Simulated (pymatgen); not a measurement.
# What a change of the lattice constants does to the lines of CdS

CdS (space group Pmmn, No. 59), with a = 3.898 Å, b = 5.511 Å and c = 3.898 Å (computed by DFT). Kinematic patterns for Co Kα radiation (1.7903 Å), computed for this cell and for copies with all axes scaled by −2.0 % and −1.0 %.

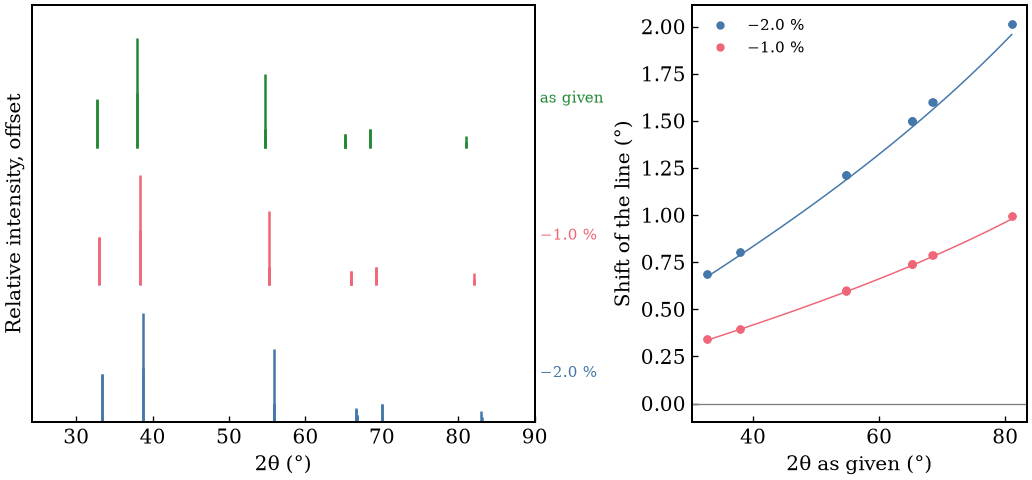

When every axis shrinks by 2.0 %, (110) at 32.67° moves by 0.69° and (040) at 81.03° by 2.01°. Differentiating Bragg's law gives Δ(2θ) = −2 tan θ · Δd/d (the curves on the right), so the same strain shifts lines at high angles most. That's why lattice constants are best taken from them. This is not the usual form of CdS, which has the space group P6₃mc.

Measured cost of the runs behind these results (pymatgen, X-ray powder pattern, CdS): 3 runs, 1.2 s each, on 1 thread of Arm Neoverse V2, shared host.
